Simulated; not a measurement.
# ZrO₂: valence photoemission at four photon energies

ZrO₂ in the tetragonal space group P4₂/nmc; a = 3.596 Å and c = 5.177 Å. Calculated with the PBEsol functional (a plane-wave cutoff of 420 eV and 8 × 8 × 6 k-points); the density of states was taken on 12 × 12 × 8 k-points. Each shell's density of states is weighted with its atomic cross section and its angular factor (linearly polarised light, analyser at 0°) and broadened (Gaussian of 0.45 eV, Lorentzian of 0.05 eV growing by 0.08 eV per eV of depth).

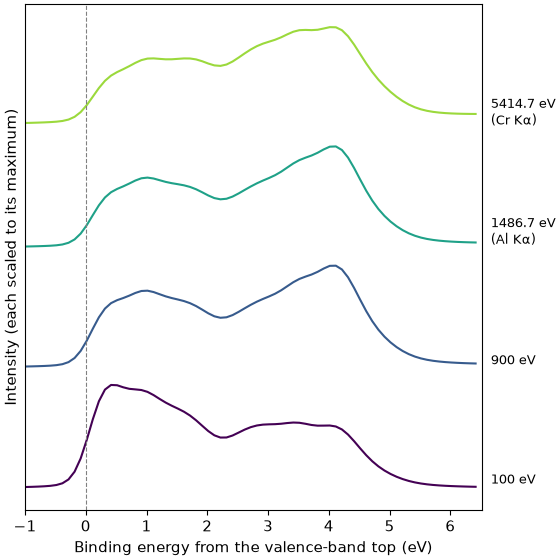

Shares of the plotted intensity:

| photon energy | O 2p (%) | Zr 4d (%) | Zr 5s (%) | O 2s (%) |
| --- | --- | --- | --- | --- |
| 100 eV | 98 | 0 | 0 | 1 |
| 900 eV | 34 | 53 | 2 | 8 |
| 1486.7 eV (Al Kα) | 24 | 58 | 3 | 10 |
| 5414.7 eV (Cr Kα) | 9 | 39 | 19 | 18 |

The strongest peak in the plot lies at 0.4 eV for 100 eV photons and at 4.1 eV for 900 eV photons. Zr 4d gives 0 % of the plotted intensity at 100 eV and 39 % at 5414.7 eV. Other strong lines lie outside the plot: O 2s at 15.8 eV (with 900, 1486.7 and 5414.7 eV photons) and Zr 4p at 25.5 eV (with 900, 1486.7 and 5414.7 eV photons). With the lifetime broadening chosen here, their tails reach into the plot and count in the shares.

The levels are Kohn–Sham ones, so measured peaks can lie elsewhere, and satellites and background are missing. Pure ZrO₂ takes this form only at high temperature.

The run (SCF, bands and DOS, PBEsol, ZrO2, 6 atoms, k-mesh 8×8×6, cutoff 420 eV, dense mesh 12×12×8) took 5.4 s on 4 threads of Intel Xeon Platinum 8488C (Sapphire Rapids), shared host.
